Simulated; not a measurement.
# C₃H₆B₂: a spread of methods and bases, part 2 of 2

Gaussian basis; the settings change from run to run.

## 8. PBE0-DH/def2-TZVPD

Set apart from the defaults: charge +1, multiplicity 2, the search for lower states set to off.

The input, in.yaml:

```yaml
crystal:
  periodic: [false, false, false]
  atoms:
    - {symbol: B, position_ang: [-2.076059, -0.230584, 0.264529]}
    - {symbol: C, position_ang: [-0.587831, -0.131921, 0.192288]}
    - {symbol: C, position_ang: [0.591077, 0.233287, 0.772975]}
    - {symbol: C, position_ang: [1.687422, -0.225983, -0.141377]}
    - {symbol: B, position_ang: [0.389482, 0.102718, -0.965775]}
    - {symbol: H, position_ang: [-2.588484, -1.192186, 0.759050]}
    - {symbol: H, position_ang: [-2.760782, 0.596969, -0.261552]}
    - {symbol: H, position_ang: [0.707550, 0.936549, 1.597741]}
    - {symbol: H, position_ang: [1.924043, -1.278668, -0.012510]}
    - {symbol: H, position_ang: [2.581109, 0.389501, -0.233165]}
    - {symbol: H, position_ang: [0.197773, 0.743420, -1.951704]}
basis:
  gaussian: {orbitals: def2-TZVPD}
total_charge: 1
magnetization: {spin_polarized: true, initial_magnetization: 1}
hamiltonian: {xc: {name: PBE0-DH}}
scf: {lower_state_search: off}
output: {forces: true}
```

On the command line:

```
dft run in.yaml --threads 2 --pin off --events-out ev --progress --plain --max-ram 4352MiB
```

The log of the run:

```text
Functional definition: PBE0-DH
  name "PBE0-DH"
  cite "Brémond & Adamo, J. Chem. Phys. 135, 024106 (2011) doi:10.1063/1.3604569"
  cite "Perdew, Burke & Ernzerhof, Phys. Rev. Lett. 77, 3865 (1996) doi:10.1103/PhysRevLett.77.3865"
  parameter a = 1/2
  parameter c = 1/8
  exchange = (1 - a)*pbe_x + a*exact_x
  correlation = (1 - c)*pbe_c + c*(mp2_os + mp2_ss)
these checks for a lower state are left out or cut short: starts, cluster_reference, orbital_swaps, neighbouring_geometries, increment
1605 factors; integrals over basis functions are off by at most 9.2e-4 eV
mean field evaluation 1: about -4530.1526 eV, gradient 4.8e1 eV
mean field evaluation 2: about -4530.1934 eV, gradient 4.7e1 eV
mean field evaluation 4: about -4542.0936 eV, gradient 6.2e0 eV
mean field evaluation 8: about -4542.6967 eV, gradient 4.7e-1 eV
mean field evaluation 16: about -4542.7150 eV, gradient 2.9e-2 eV
mean field evaluation 32: about -4542.7150 eV, gradient 1.3e-5 eV
mean field -4542.71502334 eV, -166.9416979450 hartree, gradient 7.8e-6 eV, S^2 0.763422; 0 other end points of the search recorded, 0 dependent functions left out
5 core orbitals not correlated: weight in the atoms' cores, before any rotation towards them, 1.000 or more for the frozen orbitals, at most 0.000 for the correlated occupied ones
reference -4542.71504664 eV, -166.9416988013 hartree; 12, 11 occupied and 222, 223 virtual orbitals, 1605 factors
second order -21.04243880 eV of doubles, -0.00000000 eV of singles
the calculation of the forces begins
Total energy: -4545.34535149 eV, -167.0383607216 hartree
Atom 0 at    -2.076059    -0.230584     0.264529 Å, force    -0.908669    -0.888494     0.322682 eV/Å
Atom 1 at    -0.587831    -0.131921     0.192288 Å, force    -0.513826     0.415105     0.804329 eV/Å
Atom 2 at     0.591077     0.233287     0.772975 Å, force     0.883760    -0.635304     0.644524 eV/Å
Atom 3 at     1.687422    -0.225983    -0.141377 Å, force    -0.596400     0.628665     0.694155 eV/Å
Atom 4 at     0.389482     0.102718    -0.965775 Å, force     0.825653     0.483905    -1.838106 eV/Å
Atom 5 at    -2.588484    -1.192186     0.759050 Å, force     0.059404     0.066711    -0.281315 eV/Å
Atom 6 at    -2.760782     0.596969    -0.261552 Å, force     0.241371     0.251081     0.251205 eV/Å
Atom 7 at     0.707550     0.936549     1.597741 Å, force     0.005605     0.625072    -0.484215 eV/Å
Atom 8 at     1.924043    -1.278668    -0.012510 Å, force    -0.079143    -0.402056    -0.639676 eV/Å
Atom 9 at     2.581109     0.389501    -0.233165 Å, force     0.024456    -0.098257     0.522471 eV/Å
Atom 10 at     0.197773     0.743420    -1.951704 Å, force     0.057790    -0.446427     0.003946 eV/Å
Dipole moment:     0.109916     0.054616     0.143939 e Å
Checks for a lower state left out: starts, cluster_reference, orbital_swaps, neighbouring_geometries, increment
```

It took 53 s on 2 threads of Arm Neoverse V1, shared host; peak memory 1.2 GiB.

Largest force 2.072 eV/Å, ⟨S²⟩ 0.763.

## 9. PBE-QIDH/def2-SVP

This run has multiplicity 3, relativity set to scalar.

in.yaml: that of step 8 with these lines changed.

```diff
@@ -15,7 +15,5 @@
 basis:
-  gaussian: {orbitals: def2-TZVPD}
-total_charge: 1
-magnetization: {spin_polarized: true, initial_magnetization: 1}
-hamiltonian: {xc: {name: PBE0-DH}}
-scf: {lower_state_search: off}
+  gaussian: {orbitals: def2-SVP}
+magnetization: {spin_polarized: true, initial_magnetization: 2}
+hamiltonian: {xc: {name: PBE-QIDH}, pseudopotentials: {relativity: scalar}}
 output: {forces: true}
```

Launched as before.

The log of the run:

```text
Functional definition: PBE-QIDH
  name "PBE-QIDH"
  cite "Brémond, Sancho-García, Pérez-Jiménez & Adamo, J. Chem. Phys. 141, 031101 (2014) doi:10.1063/1.4890314"
  cite "Perdew, Burke & Ernzerhof, Phys. Rev. Lett. 77, 3865 (1996) doi:10.1103/PhysRevLett.77.3865"
  parameter a = 3^(-1/3)
  parameter c = 1/3
  exchange = (1 - a)*pbe_x + a*exact_x
  correlation = (1 - c)*pbe_c + c*(mp2_os + mp2_ss)
1034 factors; integrals over basis functions are off by at most 1.5e-3 eV
mean field evaluation 1: about -4536.3902 eV, gradient 2.1e1 eV
mean field evaluation 2: about -4536.4817 eV, gradient 2.1e1 eV
mean field evaluation 4: about -4539.4836 eV, gradient 2.8e0 eV
mean field evaluation 8: about -4539.6701 eV, gradient 6.1e-1 eV
mean field evaluation 16: about -4539.7426 eV, gradient 1.3e-1 eV
mean field evaluation 32: about -4539.7457 eV, gradient 9.1e-5 eV
mean field -4539.74573617 eV, -166.8325786539 hartree, gradient 3.5e-6 eV, S^2 2.027044; 2 other end points of the search recorded, 0 dependent functions left out
5 core orbitals not correlated: weight in the atoms' cores, before any rotation towards them, 1.000 or more for the frozen orbitals, at most 0.000 for the correlated occupied ones
reference -4539.74574844 eV, -166.8325791051 hartree; 13, 11 occupied and 82, 84 virtual orbitals, 1034 factors
second order -16.41954899 eV of doubles, -0.00000000 eV of singles
the calculation of the forces begins
Total energy: -4545.21893144 eV, -167.0337148704 hartree
Relativity: scalar
Atom 0 at    -2.076059    -0.230584     0.264529 Å, force     0.090877    -1.076583     0.439709 eV/Å
Atom 1 at    -0.587831    -0.131921     0.192288 Å, force    -4.758070    -1.521446    -0.817821 eV/Å
Atom 2 at     0.591077     0.233287     0.772975 Å, force     4.434622     0.691485     2.037575 eV/Å
Atom 3 at     1.687422    -0.225983    -0.141377 Å, force    -1.065617    -0.459913     0.653782 eV/Å
Atom 4 at     0.389482     0.102718    -0.965775 Å, force     1.190724     1.909500    -1.673934 eV/Å
Atom 5 at    -2.588484    -1.192186     0.759050 Å, force    -0.391716     0.097508     0.610924 eV/Å
Atom 6 at    -2.760782     0.596969    -0.261552 Å, force    -0.119618     0.084703    -0.517044 eV/Å
Atom 7 at     0.707550     0.936549     1.597741 Å, force    -0.036042     0.765327    -0.523920 eV/Å
Atom 8 at     1.924043    -1.278668    -0.012510 Å, force     0.287797    -0.776881    -0.287313 eV/Å
Atom 9 at     2.581109     0.389501    -0.233165 Å, force     0.162684     0.038022     0.256846 eV/Å
Atom 10 at     0.197773     0.743420    -1.951704 Å, force     0.204360     0.248278    -0.178805 eV/Å
Dipole moment:     0.474872     0.062404     0.122748 e Å
```

Run time: 13 s. Hardware: 2 threads of Arm Neoverse V1, shared host.

Largest force 5.062 eV/Å, dipole 2.37 D, ⟨S²⟩ 2.027.

## 10. CAM-B3LYP/6-31G

This run has multiplicity 3, finite nuclei.

in.yaml: that of step 9 with these lines changed.

```diff
@@ -15,5 +15,5 @@
 basis:
-  gaussian: {orbitals: def2-SVP}
+  gaussian: {orbitals: 6-31G, nuclear_model: gaussian}
 magnetization: {spin_polarized: true, initial_magnetization: 2}
-hamiltonian: {xc: {name: PBE-QIDH}, pseudopotentials: {relativity: scalar}}
+hamiltonian: {xc: {name: CAM-B3LYP}}
 output: {forces: true}
```

Same command.

The log of the run:

```text
Functional definition: CAM-B3LYP
  name "CAM-B3LYP"
  cite "Yanai, Tew & Handy, Chem. Phys. Lett. 393, 51 (2004) doi:10.1016/j.cplett.2004.06.011"
  cite "Iikura, Tsuneda, Yanai & Hirao, J. Chem. Phys. 115, 3540 (2001) doi:10.1063/1.1383587"
  cite "Becke, Phys. Rev. A 38, 3098 (1988) doi:10.1103/PhysRevA.38.3098"
  cite "Lee, Yang & Parr, Phys. Rev. B 37, 785 (1988) doi:10.1103/PhysRevB.37.785"
  cite "Vosko, Wilk & Nusair, Can. J. Phys. 58, 1200 (1980) doi:10.1139/p80-159"
  parameter alpha = 0.19
  parameter beta = 0.46
  parameter omega = 0.33/bohr
  parameter ac = 0.81
  # Exact exchange under (alpha + beta erf(omega r))/r, Becke's under what is left of 1/r.
  exchange = (1 - alpha - beta)*b88_x + beta*b88_x_sr(omega) + alpha*exact_x + beta*exact_x_lr(omega)
  correlation = (1 - ac)*vwn5_c + ac*lyp_c
825 factors; integrals over basis functions are off by at most 2.3e-4 eV
317 factors; integrals over basis functions are off by at most 6.0e-6 eV
mean field evaluation 1: about -4547.5261 eV, gradient 2.3e1 eV
mean field evaluation 2: about -4548.3445 eV, gradient 2.0e1 eV
mean field evaluation 4: about -4550.4317 eV, gradient 1.4e0 eV
mean field evaluation 8: about -4550.6282 eV, gradient 1.4e-1 eV
mean field evaluation 16: about -4550.6304 eV, gradient 1.6e-2 eV
mean field evaluation 32: about -4550.6304 eV, gradient 6.2e-5 eV
mean field -4550.63042127 eV, -167.2325834535 hartree, gradient 3.5e-5 eV, S^2 2.011314; 4 other end points of the search recorded, 0 dependent functions left out
the calculation of the forces begins
reference -4550.63053371 eV, -167.2325875855 hartree; 18, 16 occupied and 39, 41 virtual orbitals, 825 factors
Total energy: -4550.63053371 eV, -167.2325875855 hartree
Atom 0 at    -2.076059    -0.230584     0.264529 Å, force     0.253420    -1.065364     0.549421 eV/Å
Atom 1 at    -0.587831    -0.131921     0.192288 Å, force    -5.210469    -1.333336    -0.942525 eV/Å
Atom 2 at     0.591077     0.233287     0.772975 Å, force     4.131936     0.963743     3.212301 eV/Å
Atom 3 at     1.687422    -0.225983    -0.141377 Å, force    -0.503073    -0.452113     0.496861 eV/Å
Atom 4 at     0.389482     0.102718    -0.965775 Å, force     1.032555     1.725110    -2.740519 eV/Å
Atom 5 at    -2.588484    -1.192186     0.759050 Å, force    -0.331755     0.279472     0.487223 eV/Å
Atom 6 at    -2.760782     0.596969    -0.261552 Å, force    -0.019290    -0.065925    -0.423884 eV/Å
Atom 7 at     0.707550     0.936549     1.597741 Å, force    -0.005595     0.541757    -0.619122 eV/Å
Atom 8 at     1.924043    -1.278668    -0.012510 Å, force     0.334039    -0.579680    -0.369151 eV/Å
Atom 9 at     2.581109     0.389501    -0.233165 Å, force     0.064170    -0.092284     0.272385 eV/Å
Atom 10 at     0.197773     0.743420    -1.951704 Å, force     0.254062     0.078620     0.077011 eV/Å
Dipole moment:     0.536944     0.087110     0.124285 e Å
```

Wall time 4.1 s (2 threads of Arm Neoverse V1, shared host).

Largest force 5.460 eV/Å, dipole 2.68 D, ⟨S²⟩ 2.011.

## 11. All runs side by side

```csv
level,charge,multiplicity,geometry,functions,energy (eV),time
B3LYP5/def2-mTZVPP,0,1,shaken,125,-4557.254,1.9 s
B3LYP5/cc-pVTZ-DK,0,3,shaken,234,-4553.192,13 s
wB97X-V/6-31G*,0,1,"relaxed, point charge",87,-4558.067,47 s
B2GP-PLYP/cc-pVTZ,-1,2,shaken,234,-4552.436,64 s
wB97X-V/STO-3G,-1,2,shaken,31,-4487.495,9 s
r2SCAN50/aug-cc-pVTZ,-1,2,scaled,368,-4556.686,1.9 min
PBE0-DH/def2-TZVPD,1,2,relaxed,239,-4545.345,53 s
PBE-QIDH/def2-SVP,0,3,relaxed,100,-4545.219,13 s
CAM-B3LYP/6-31G,0,3,relaxed,57,-4550.631,4.1 s
```

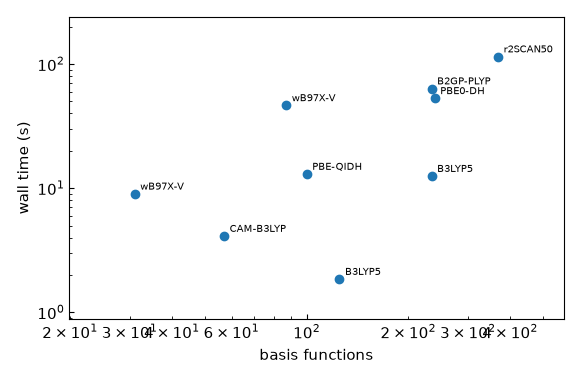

Wall time against the number of basis functions (shared host).

## 12. Outcome

The summary covers parts 1 to 2.

| quantity | value |
| --- | --- |
| runs | 9 |
| quickest | B3LYP5/def2-mTZVPP, 1.9 s |
| slowest | r2SCAN50/aug-cc-pVTZ, 1.9 min |

**Reading.** The runs differ in state or geometry as well as level, so their energies can't be set against each other. r2SCAN50/aug-cc-pVTZ took 62 times as long as B3LYP5/def2-mTZVPP. The jobs differ in tasks and options as well as level.
